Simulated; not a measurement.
# CsBr: infrared lines

CsBr in the cubic space group Pm3̄m, with a = 4.387 Å. The modes were computed with PBE by linear response (a plane-wave cutoff of 680 eV and 6 × 6 × 6 k-points), at the computed lattice constants. Each line is drawn with a width of 4 cm⁻¹, chosen for the plot; the lines are those of transverse modes, and the longitudinal ones of polar modes lie higher.

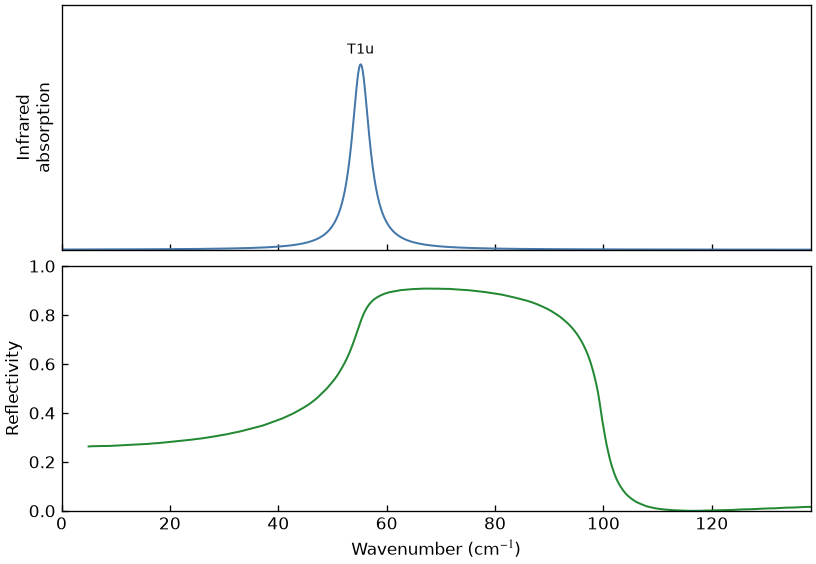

With two atoms in the primitive cell there are 3 optical modes. The two transverse ones lie at 55.2 cm⁻¹; the longitudinal one is lifted by its electric field. The vibrations raise the dielectric constant from 2.94 (electrons alone) to 9.60. By the Lyddane–Sachs–Teller relation the longitudinal partner of the single infrared mode then lies at 100 cm⁻¹. More than 80 % of the light is reflected from about 55 to 90 cm⁻¹: the reststrahlen band. The reflectivity treats each mode as an oscillator whose damping is assumed to be 2 % of its frequency.

Run time: 58 s on 4 threads of Intel Xeon at 2.50GHz (Skylake/Cascade Lake), shared host (DFPT phonons, PBE, CsBr, 2 atoms, k-mesh 6×6×6, cutoff 680.3 eV).
